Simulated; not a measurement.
# Magnetic state of CoO from several starts

Wanted: the moments of CoO and the energy of each order that was tried.

Program: an electronic-structure code. Level of theory: PBE with U = 3.5 eV on Co d; plane-wave spin-polarised DFT, collinear, PAW, self-consistent single point; PAW set soft_1. Results are calculated unless marked as measured.

**1. Starting point**

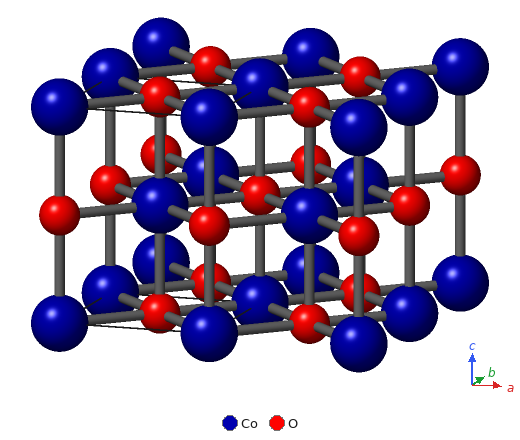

Start, viewed slightly off an axis; cobalt blue, oxygen red. 2×2×1 cells are drawn. This picture shows the conventional cell, with its axes. Some periodic images of atoms are drawn too.

**2. Start 1: ferro +**

The first start has every moment pointing the same way.

File input.yaml:

```yaml
crystal:
  lattice:
    - [-1.508, 1.508, 2.1072475377]
    - [1.508, -1.508, 2.1072475377]
    - [1.508, 1.508, -2.1072475377]
  atoms:
    - { symbol: Co, position: [0.0, 0.0, 0.0], spin: 3.0 }
    - { symbol: O, position: [0.5, 0.5, 0.0] }
magnetization:
  spin_polarized: true
kpoints:
  mp_grid: { grid: [10, 10, 10] }
hamiltonian:
  xc: pbe
  hubbard:
    sites: [{ species: Co, l: d, u_eff: 3.5 }]
    projectors: ortho-atomic
  pseudopotentials: { kind: paw, paw: { folder: soft_1 } }
scf:
  occupations: { method: fermi_dirac, width: 0.05 }
checkpoint:
  write: ground.run
  compress: false
  write_wavefunctions: false
  write_every: 100000
```

On the command line:

```sh
dft run input.yaml --threads 4 --pin off --max-ram 8192MiB --backend cpu --events-out ev --progress --plain --runs-dir out
```

Numbers of over 12 decimals in the logs are rounded to 6 here.

The program printed:

```text
Engine: dft, aarch64-unknown-linux-gnu
Pseudopotentials: kind: paw
Pseudopotential: Co, paw, valence charge 17, recommended cutoff 420 eV (normal), soft_1/Co.paw
Pseudopotential: O, paw, valence charge 6, recommended cutoff 420 eV (normal), soft_1/O.paw
Functional definition: PBE
  parameter kappa = 0.804
  parameter beta = 0.066725
  exchange = pbe_x(kappa = kappa, mu = beta*pi^2/3)
  correlation = pbe_c(beta = beta)
Crystal: 2 atoms, lattice volume = 19.168 Å³
Basis set: ecut = 420 eV, 339 PW (Γ)
Bands: 17, of which v1, the nominal top of the filled ones, is band 12 counted from 1 (11 counted from 0)
Symmetry: 16 space group operations
Space group: I4/mmm (ITA 139), of the structure as read, at distance tolerance 2.7e-5 Å
Magnetic group: BNS 139.531 (UNI 1191), of the structure as read, at distance tolerance 2.7e-5 Å
k-points: 102 of 1000
Non-local potential: Co, projectors of the file, l = 0: 3, l = 1: 2, l = 2: 3, l = 3: 1
Non-local potential: O, projectors of the file, l = 0: 2, l = 1: 2, l = 2: 1
PAW form: soft (Blöchl's): semilocal exchange-correlation on the pseudo side does not see the compensation charge
PAW one-centre angular grid: Co, 590 points (default); XC on 64 Gauss nodes
PAW one-centre angular grid: O, 110 points (default); XC on 64 Gauss nodes
Initial density: superposition of atomic densities (chi_scale 0.1, normalization cell, long waves kept (reshape's long-wave potential 0.00 eV rms))
Starting moments: Σ|m| = 3 μB on 1 of 2 sites
Initial wavefunctions: pseudopotential atomic-orbital guess
Functional: x = pbe(κ = 0.804, μ = 0.219515), c = pbe(β = 0.066725)
SCF iter   1: F=—  HF=-5691.737357 eV  |F-HF|=—  |Δ(HF+E_count)|=         —  Δρ=3.40e-1 (↑9.68e-2 ↓3.40e-1)  dr2=2.65e1  dr2_m=3.36e0  M=1.720 μB ∫|m|=1.720 μB  β_m=0.30  ethr=3.10e-3  ⟨swp⟩=5.2  Hψ=15545  notcnv=0
preconditioner: auto → none  [metal: Δε(μ)=0.005 eV  Ē_g=14.785 eV  σ=0.050 eV  W_gap=0.03  n_scr=8 (ndim 8)  ℏωp=32.8 eV  f_vac=0.000  D(μ)=3.84/eV (n_scr^D=64)  sad-step TF]
SCF iter   2: F=—  HF=-5690.122789 eV  |F-HF|=—  |Δ(HF+E_count)|=    1.61e0  Δρ=7.77e-2 (↑6.04e-2 ↓7.77e-2)  dr2=1.08e0  dr2_m=4.31e-1  M=3.000 μB ∫|m|=3.000 μB  β_m=1.00  ethr=3.10e-3  ⟨swp⟩=3.0  Hψ=9425  notcnv=0  defer=75
SCF iter   3: F=—  HF=-5690.013027 eV  |F-HF|=—  |Δ(HF+E_count)|=   1.10e-1  Δρ=2.51e-2 (↑2.51e-2 ↓1.93e-2)  dr2=1.62e-1  dr2_m=8.28e-3  M=3.000 μB ∫|m|=3.007 μB  β_m=0.30  ethr=3.10e-3  ⟨swp⟩=3.1  Hψ=8182  notcnv=0  defer=67
SCF iter   4: F=—  HF=-5690.245008 eV  |F-HF|=—  |Δ(HF+E_count)|=   2.32e-1  Δρ=2.51e-2 (↑7.94e-3 ↓2.51e-2)  dr2=1.01e-1  dr2_m=2.13e-2  M=2.919 μB ∫|m|=2.927 μB  β_m=0.30  ethr=7.04e-4  ⟨swp⟩=2.7  Hψ=7167  notcnv=0  defer=100
Mixer restart at iter 4: flushing history
spin-set hold released at iteration 4 (site moments contracting): the magnetisation degrees of freedom join the quasi-Newton model from the next iteration; the mixer history was flushed
SCF iter   5: F=—  HF=-5690.394072 eV  |F-HF|=—  |Δ(HF+E_count)|=   1.49e-1  Δρ=2.54e-2 (↑9.44e-3 ↓2.54e-2)  dr2=8.39e-2  dr2_m=2.50e-2  M=2.997 μB ∫|m|=3.008 μB  β_m=0.44  ethr=4.39e-4  ⟨swp⟩=2.3  Hψ=5897  notcnv=0  defer=113
SCF iter   6: F=—  HF=-5690.568559 eV  |F-HF|=—  |Δ(HF+E_count)|=   1.74e-1  Δρ=2.23e-2 (↑6.59e-3 ↓2.23e-2)  dr2=5.72e-2  dr2_m=1.83e-2  M=2.936 μB ∫|m|=2.947 μB  β_m=0.61  ethr=3.65e-4  ⟨swp⟩=2.6  Hψ=6757  notcnv=0  defer=120
SCF iter   7: F=—  HF=-5690.711924 eV  |F-HF|=—  |Δ(HF+E_count)|=   1.43e-1  Δρ=2.04e-2 (↑7.19e-3 ↓2.04e-2)  dr2=1.03e-1  dr2_m=1.14e-2  M=3.000 μB ∫|m|=3.014 μB  β_m=0.66  ethr=2.49e-4  ⟨swp⟩=3.0  Hψ=7660  notcnv=0  defer=124
SCF iter   8: F=—  HF=-5690.706711 eV  |F-HF|=—  |Δ(HF+E_count)|=   5.21e-3  Δρ=7.02e-3 (↑3.00e-3 ↓7.02e-3)  dr2=6.54e-3  dr2_m=3.48e-3  M=3.000 μB ∫|m|=3.013 μB  β_m=0.83  ethr=2.49e-4  ⟨swp⟩=2.2  Hψ=5492  notcnv=0  defer=125
SCF iter   9: F=—  HF=-5690.706839 eV  |F-HF|=—  |Δ(HF+E_count)|=   1.29e-4  Δρ=5.17e-3 (↑1.85e-3 ↓5.17e-3)  dr2=4.76e-3  dr2_m=1.34e-3  M=3.000 μB ∫|m|=3.013 μB  β_m=0.91  ethr=2.84e-5  ⟨swp⟩=1.0  Hψ=4501  notcnv=0  defer=125
[...]
SCF 1 converged in 14 iterations: F = -5690.706065 eV  dr2 = 1.58e-10
  greatest PAW one-centre occupation: 1.003 electrons in one spin orbital (limit 2), on the Co atom at site 0 (counted from 0), in its partial waves of l = 1
Symmetry: 4 space group operations
k-points: 282 of 1000
Initial density: read from a saved state, or passed on in memory by an earlier SCF of this step, an earlier step, the calling program or the single point that the run made first
Starting moments: Σ|m| = 3 μB on 1 of 2 sites; this step starts from the density that it was given
[...]
preconditioner: auto → none  [insulator: Δε(μ)=1.001 eV  Ē_g=14.885 eV  σ=0.050 eV  W_gap=1.00  n_scr=8 (ndim 8)  ℏωp=32.8 eV  f_vac=0.000  D(μ)=0.00/eV (n_scr^D=0)  ε∞_Penn≈5.9]
[...]
SCF 2 converged in 6 iterations: F = -5691.359277 eV  dr2 = 1.33e-9
[...]
preconditioner: auto → none  [insulator: Δε(μ)=1.285 eV  Ē_g=14.935 eV  σ=0.050 eV  W_gap=1.00  n_scr=8 (ndim 8)  ℏωp=32.8 eV  f_vac=0.000  D(μ)=0.00/eV (n_scr^D=0)  ε∞_Penn≈5.8]
SCF iter   2: F=-5691.359277 eV  HF=-5691.359277 eV  |F-HF|=4.37e-10  |Δ(HF+E_count)|=   3.46e-9  Δρ=2.27e-6 (↑1.67e-6 ↓2.27e-6)  dr2=2.67e-10  dr2_m=5.18e-10  M=3.000 μB ∫|m|=3.009 μB  ethr=6.42e-12  ⟨swp⟩=5.0  Hψ=32806  notcnv=0
SCF 3 converged in 2 iterations: F = -5691.359277 eV  dr2 = 2.67e-10
Initial wavefunctions: those read from a saved state, or passed on in memory by an earlier step or the calling program
iter 1 solved again at ethr=1.16e-12 eV; its pass at ethr=4.35e-6 eV (dr2=2.66e-10 eV) is discarded
SCF iter   1: F=—  HF=-5691.359277 eV  |F-HF|=—  |Δ(HF+E_count)|=         —  Δρ=2.27e-6 (↑1.67e-6 ↓2.27e-6)  dr2=2.66e-10  dr2_m=5.18e-10  M=3.000 μB ∫|m|=3.009 μB  ethr=1.16e-12  ⟨swp⟩=1.0  Hψ=57385  notcnv=0
SCF iter   2: F=—  HF=-5691.359277 eV  |F-HF|=—  |Δ(HF+E_count)|=   4.02e-7  Δρ=2.55e-5 (↑9.26e-6 ↓2.55e-5)  dr2=1.00e-7  dr2_m=2.26e-8  M=3.000 μB ∫|m|=3.009 μB  ethr=4.35e-6  ⟨swp⟩=1.0  Hψ=42129  notcnv=0
SCF iter   3: F=-5691.359277 eV  HF=-5691.359277 eV  |F-HF|=1.75e-8  |Δ(HF+E_count)|=   4.09e-7  Δρ=6.62e-6 (↑4.61e-6 ↓6.62e-6)  dr2=1.75e-8  dr2_m=3.27e-10  M=3.000 μB ∫|m|=3.009 μB  ethr=4.35e-10  ⟨swp⟩=1.0  Hψ=21458  notcnv=0
an SCF along what the orbitals of the run's state read of its open shells (or to have them read: on a GPU, or by another smearing), with 12 of the crystal's symmetry operations given up (282 k-points in place of 102), reached no lower state that the run goes on to. This is no proof of a minimum
Symmetry: 2 space group operations
k-points: 504 of 1000
iter 1 solved again at ethr=1.16e-12 eV; its pass at ethr=4.35e-6 eV (dr2=2.68e-10 eV) is discarded
SCF iter   1: F=—  HF=-5691.359277 eV  |F-HF|=—  |Δ(HF+E_count)|=         —  Δρ=2.27e-6 (↑1.67e-6 ↓2.27e-6)  dr2=2.68e-10  dr2_m=5.18e-10  M=3.000 μB ∫|m|=3.009 μB  ethr=1.16e-12  ⟨swp⟩=1.0  Hψ=102627  notcnv=0
SCF iter   2: F=—  HF=-5691.359277 eV  |F-HF|=—  |Δ(HF+E_count)|=   7.64e-7  Δρ=4.30e-5 (↑3.25e-5 ↓4.30e-5)  dr2=4.86e-7  dr2_m=3.55e-8  M=3.000 μB ∫|m|=3.009 μB  ethr=4.35e-6  ⟨swp⟩=1.0  Hψ=75350  notcnv=0
SCF iter   3: F=—  HF=-5691.359277 eV  |F-HF|=—  |Δ(HF+E_count)|=   7.61e-7  Δρ=1.01e-5 (↑8.50e-6 ↓1.01e-5)  dr2=4.24e-8  dr2_m=7.54e-10  M=3.000 μB ∫|m|=3.009 μB  ethr=4.35e-10  ⟨swp⟩=1.7  Hψ=43692  notcnv=0
SCF iter   4: F=-5691.359277 eV  HF=-5691.359277 eV  |F-HF|=5.98e-10  |Δ(HF+E_count)|=   4.53e-9  Δρ=1.31e-6 (↑1.09e-6 ↓1.31e-6)  dr2=6.57e-10  dr2_m=2.13e-11  M=3.000 μB ∫|m|=3.009 μB  ethr=2.41e-10  ⟨swp⟩=1.0  Hψ=38336  notcnv=0
an SCF along what the orbitals of the run's state read of its open shells (or to have them read: on a GPU, or by another smearing), with 14 of the crystal's symmetry operations given up (504 k-points in place of 102), reached no lower state that the run goes on to. This is no proof of a minimum
SCF converged after 2 iterations
Stability not told: the SCF's own minimisation came to no verdict on its close; the lowest value that the minimisation read is 4.9e-2 (residual 9.5e-4): no lower mode is shown, and none is ruled out
Magnetization: 3.0000 μB (13.0000 up, 10.0000 down)
Absolute magnetization: 3.0062 μB (∫|ρ↑−ρ↓|, with the PAW one-centre terms)
Spin contamination: 0.0032 ħ² per cell (⟨S²⟩ above its minimum at these occupations)
Per-site moments (μB) at R_I (Å): [(2.591696, 0.869240), (0.228193, 0.869240)]
Free energy (F): -5691.359277 eV
Harris-Foulkes:  -5691.359277 eV  (|F-HF|=4.37e-10)
Internal energy: -5691.359277 eV  (E = F + TS)
E sigma→0 (E₀):  -5691.359277 eV
Entropy (-TS):   -0.000000 eV (-0.000 meV/atom)
Fermi energy:    14.334743 eV
--- Per-component energies (eV) ---
  E_band       = -314.741681
  E_kinetic    = 455.197175
  E_local      = -3236.144705  (includes V_loc(G=0)·N_el)
  E_nonlocal   = 493.686206
  E_hartree    = 1396.472207
  E_xc         = -160.947374
  E_vxc        = -206.201500  (∫ρ·V_xc dr)
  E_hubbard    = 0.545786  (on-site DFT+U / exact-exchange correction)
  E_vhub       = -11.656870  (the Hubbard potential's part of the band-sum identity)
  E_paw        = -1738.177876  (= ΣΔE_a)
  E_vpaw       = -602.567081  (= ΣTr[D̂ρ^β])
  E_aug_tail   = 0.000733  (compensation charges beyond the density's cutoff)
  E_ewald      = -2901.991429
  E_smearing   = -0.000000  (= −TS)
  E_closure    = 0.000000  (closes the sum)
  Σ components = -5691.359277   (vs F -5691.359277, Δ=0.00e0)
--- Band table (eV; the first three rows and the last of 564) ---
  k-point 0 ↑: bands = [... 8 lower, 9.3709, 9.3990, 11.1775, 11.2389, 11.2657, 15.0465, 30.6913, 31.7923, ... 1 higher]
  k-point 1 ↑: bands = [... 8 lower, 9.2792, 9.3096, 11.2238, 11.2841, 11.3552, 16.0411, 28.9930, 31.0055, ... 1 higher]
  k-point 2 ↑: bands = [... 8 lower, 9.1085, 9.2051, 11.2210, 11.2767, 11.4651, 18.0008, 27.4119, 28.1477, ... 1 higher]
  k-point 281 ↓: bands = [... 8 lower, 10.3318, 12.0401, 15.6246, 15.9943, 16.3118, 20.8101, 24.6011, 26.2914, ... 1 higher]
Occupation matrices written to <dir>
```

It took 47 s on 4 threads of Arm Neoverse V1, shared host; peak memory 1.2 GiB.

Reading the cycles: dr2 is the Hartree energy of the density residual (eV), the measure of convergence; HF is the Harris–Foulkes estimate of the energy, which meets the free energy F at convergence.

Site moment by atom:

```csv
atom,site moment (μB)
Co1,2.59
O2,0.23
```

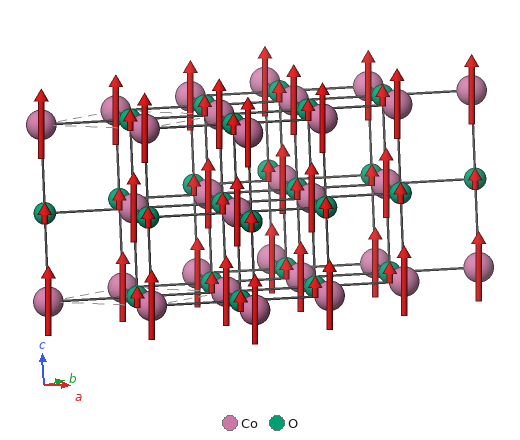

Site moment as arrows, the longest 2.59 μB. Up and down stand for the sign. Arrows give size and sign along the axis of quantisation, drawn up and down the page. Each arrow also spans its atom, so small moments look longer than they are. 2×3×1 conventional cells are drawn. Some periodic images of atoms are drawn too.

The run ends ferromagnetic, with moments up to 2.59 μB.

**3. Run 2 (antiferro q=(1/2,1/2,1/2) +−)**

Wavevectors q are in fractions of the reciprocal vectors of the first cell as typed.

Now an order with opposed moments, at the same cutoff and smearing.

The shells start from the occupation matrices of the lowest run so far, in the hope that the orders share one orbital state.

This order needs a doubled cell of 4 atoms.

File input.yaml:

```yaml
crystal:
  lattice:
    - [-3.016, 3.016, 4.2144950754]
    - [0.0, 0.0, 4.2144950754]
    - [0.0, 3.016, 0.0]
  atoms:
    - { symbol: Co, position: [0.0, 0.0, 0.0], spin: 3.0 }
    - { symbol: Co, position: [0.5, 0.0, 0.0], spin: -3.0 }
    - { symbol: O, position: [0.0, 0.5, 0.0] }
    - { symbol: O, position: [0.5, 0.5, 0.0] }
magnetization:
  spin_polarized: true
kpoints:
  mp_grid: { grid: [5, 10, 10] }
hamiltonian:
  xc: pbe
  hubbard:
    occupation_matrices:
      a0_more:
        matrix:
          - [0.9964, 0.0, 0.0, 0.0, 0.0]
          - [0.0, 0.998, 0.0, 0.0, 0.0]
          - [0.0, 0.0, 0.998, 0.0, 0.0001]
          - [0.0, 0.0, 0.0, 0.998, 0.0]
          - [0.0, 0.0, 0.0001, 0.0, 0.9966]
      a0_less:
        matrix:
          - [0.1697, -0.0935, 0.0, -0.1392, 0.0]
          - [-0.0935, 0.334, 0.0, 0.4183, 0.0]
          - [0.0, 0.0, 0.9542, 0.0, -0.1691]
          - [-0.1392, 0.4183, 0.0, 0.6734, 0.0]
          - [0.0, 0.0, -0.1691, 0.0, 0.1644]
    sites:
      - { site: 0, l: d, u_eff: 3.5, starting_ns: [{ spin: up, occupation_matrix: a0_more }, { spin: down, occupation_matrix: a0_less }] }
      - { site: 1, l: d, u_eff: 3.5, starting_ns: [{ spin: up, occupation_matrix: a0_less }, { spin: down, occupation_matrix: a0_more }] }
    projectors: ortho-atomic
  pseudopotentials: { kind: paw, paw: { folder: soft_1 } }
scf:
  occupations: { method: fermi_dirac, width: 0.05 }
  lower_state_search: "off"
checkpoint:
  write: ground.run
  compress: false
  write_wavefunctions: false
  write_every: 100000
```

The program printed:

```text
Warning: crystal.symmetry: narrowed to the stabiliser of the occupation matrices — unitary ops 16 → 4, anti-unitary 16 → 4; lowered by the specified shells (site 0, l: d), (site 1, l: d); largest admitted image defect 8.9e-16, smallest excluded 6.2e-1 — at a splitting's scale: the group the occupation matrices' own texture admits
[...]
Crystal: 4 atoms, lattice volume = 38.336 Å³
Basis set: ecut = 420 eV, 727 PW (Γ)
Bands: 32, of which v1, the nominal top of the filled ones, is band 23 counted from 1 (22 counted from 0)
Symmetry: 4 space group operations
k-points: 156 of 500
[...]
Starting moments: Σ|m| = 6 μB on 2 of 4 sites
[...]
the translation (0.5, 0, 0) carries every atom to within crystal.symmetry.tolerance of an atom of its element with the starting moment reversed, but both spin channels are solved: the dense FFT box has an odd point count along it
SCF iter   1: F=—  HF=-11384.185160 eV  |F-HF|=—  |Δ(HF+E_count)|=         —  Δρ=1.70e-1 (↑1.70e-1 ↓1.70e-1)  dr2=2.59e1  dr2_m=2.13e0  M=0.000 μB ∫|m|=4.206 μB  β_m=0.30  ethr=3.10e-3  ⟨swp⟩=5.3  Hψ=36246  notcnv=0  defer=73
[...]
spin=Collinear: Kerker preconditioning applied to the charge; magnetization (m = ρ↑ − ρ↓) channel mixes plain (no charge-response kernel on spin).
SCF iter   2: F=—  HF=-11382.043351 eV  |F-HF|=—  |Δ(HF+E_count)|=    2.14e0  Δρ=5.38e-2 (↑5.38e-2 ↓5.38e-2)  dr2=9.77e-1  dr2_m=4.99e-1  M=-0.000 μB ∫|m|=5.653 μB  β_m=1.00  ethr=3.10e-3  ⟨swp⟩=3.0  Hψ=23403  notcnv=0  defer=640
[...]
SCF iter  13: F=-11382.686304 eV  HF=-11382.686304 eV  |F-HF|=7.09e-9  |Δ(HF+E_count)|=   6.66e-7  Δρ=4.32e-6 (↑4.32e-6 ↓3.88e-6)  dr2=1.04e-8  dr2_m=2.02e-9  M=0.000 μB ∫|m|=5.710 μB  ethr=2.17e-10  ⟨swp⟩=1.5  Hψ=28684  notcnv=0
SCF 1 converged in 13 iterations: F = -11382.686304 eV  dr2 = 1.04e-8
[...]
SCF converged after 13 iterations
Magnetization: 0.0000 μB (23.0000 up, 23.0000 down)
Absolute magnetization: 5.7101 μB (∫|ρ↑−ρ↓|, with the PAW one-centre terms)
[...]
Per-site moments (μB) at R_I (Å): [(2.582598, 0.869240), (-2.582597, 0.869240), (-0.074315, 0.869240), (0.074312, 0.869240)]
Free energy (F): -11382.686304 eV
[...]
Internal energy: -11382.686304 eV  (E = F + TS)
E sigma→0 (E₀):  -11382.686304 eV
Fermi energy:    14.528282 eV
[...]
--- Specified on-site occupations, and those of the state reported ---
  electrons in the specified blocks: 14.5654 specified, 14.5611 found
  site 0 (l=d) ↓: largest change of an orbital's occupation 0.0059; electrons 2.2957 specified, 2.2963 found; spectral distance 0.0075
  site 1 (l=d) ↑: largest change of an orbital's occupation 0.0059; electrons 2.2957 specified, 2.2963 found; spectral distance 0.0075
[...]
Occupation matrices written to <dir>
```

Wall time 8.5 s (4 threads); peak memory 0.58 GiB.

Site moment by atom:

```csv
atom,site moment (μB)
Co1,2.58
Co2,-2.58
O3,-0.07
O4,0.07
```

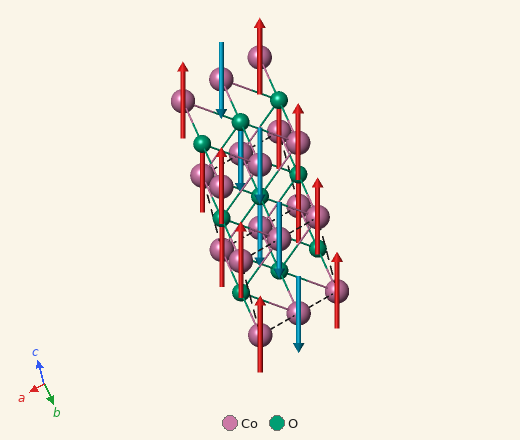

Site moment as arrows, the longest 2.58 μB. Up and down stand for the sign. Arrows give size and sign along the axis of quantisation, drawn up and down the page. The two directions have two colours. 1×1×2 cells are drawn. Some periodic images of atoms are drawn too.

The run ends antiferromagnetic, with moments up to 2.58 μB, 8.06 meV an atom above the first run in free energy.

**4. Run 3 (antiferro q=(0,1/2,0) +−)**

The density is converged from the given moments; the state reached depends on that start.

To compare like with like, the orbital state of the lowest run so far is carried over.

The cell is doubled to 4 atoms to hold this order.

This run holds the same structure in another cell (a 5.996 → 2.998 Å, b 4.214 → 5.996 Å, c 3.016 → 2.998 Å, α 90.0 → 119.6°, β 59.8 → 119.6°, γ 45.3 → 90.7°).

input.yaml, as its differences from that of step 3:

```diff
@@ -2,10 +2,10 @@
   lattice:
-    - [-3.016, 3.016, 4.2144950754]
-    - [0.0, 0.0, 4.2144950754]
-    - [0.0, 3.016, 0.0]
+    - [-1.508, 1.508, 2.1072475377]
+    - [3.016, -3.016, 4.2144950754]
+    - [1.508, 1.508, -2.1072475377]
   atoms:
     - { symbol: Co, position: [0.0, 0.0, 0.0], spin: 3.0 }
-    - { symbol: Co, position: [0.5, 0.0, 0.0], spin: -3.0 }
-    - { symbol: O, position: [0.0, 0.5, 0.0] }
-    - { symbol: O, position: [0.5, 0.5, 0.0] }
+    - { symbol: Co, position: [0.0, 0.5, 0.0], spin: -3.0 }
+    - { symbol: O, position: [0.5, 0.25, 0.0] }
+    - { symbol: O, position: [0.5, 0.75, 0.0] }
 magnetization:
@@ -13,3 +13,3 @@
 kpoints:
-  mp_grid: { grid: [5, 10, 10] }
+  mp_grid: { grid: [10, 5, 10] }
 hamiltonian:
```

The program printed:

```text
[...]
Crystal: 4 atoms, lattice volume = 38.336 Å³
Basis set: ecut = 420 eV, 711 PW (Γ)
Bands: 32, of which v1, the nominal top of the filled ones, is band 23 counted from 1 (22 counted from 0)
Symmetry: 4 space group operations
[...]
k-points: 141 of 500
[...]
Starting moments: Σ|m| = 6 μB on 2 of 4 sites
[...]
Free energy (F): -11382.915299 eV
[...]
Internal energy: -11382.915299 eV  (E = F + TS)
E sigma→0 (E₀):  -11382.915299 eV
Fermi energy:    14.183578 eV
[...]
--- Specified on-site occupations, and those of the state reported ---
  electrons in the specified blocks: 14.5654 specified, 14.6332 found
[...]
Occupation matrices written to <dir>
[key lines of the parts left out:]
SCF converged after 16 iterations
Magnetization: 0.0000 μB (23.0000 up, 23.0000 down)
```

The job ended after 8.4 s (4 threads; peak memory 0.55 GiB; 32 s of CPU time).

Site moment by atom:

```csv
atom,site moment (μB)
Co1,2.52
Co2,-2.52
O3,0.00
O4,0.00
```

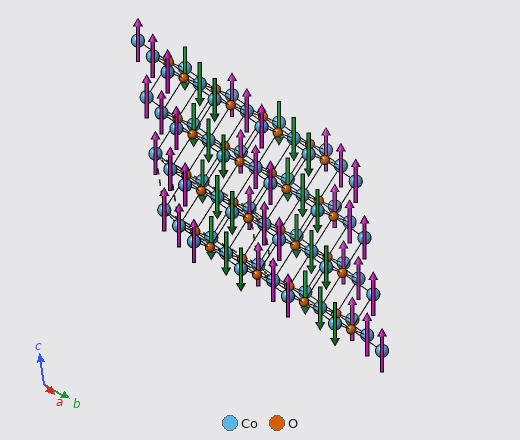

Site moment as arrows, the longest 2.52 μB. Up and down stand for the sign. Arrows give size and sign along the axis of quantisation, drawn up and down the page. The two directions have two colours. 2×2×3 cells are drawn. Some periodic images of atoms are drawn too.

The run ends antiferromagnetic, with moments up to 2.52 μB, 49.2 meV an atom below the first run in free energy.

(Continued in part 2 of 2.)

[Logs and program files are shortened in this print: banners, set-up blocks, solver, clock and traceback lines can be left out without a mark of their own.]

[Logs are printed without paths, hosts, clocks, repeated set-up lines and the standing remarks that a program may print on its own settings, such as how far it seeks lower states.]

[Hosts, paths, dates, database ids (printed as entryN), source tags and the programs' standing remarks are cut or masked in the printed files.]

[Where a cell is said to come from a database of computed structures, the database is the Materials Project.]
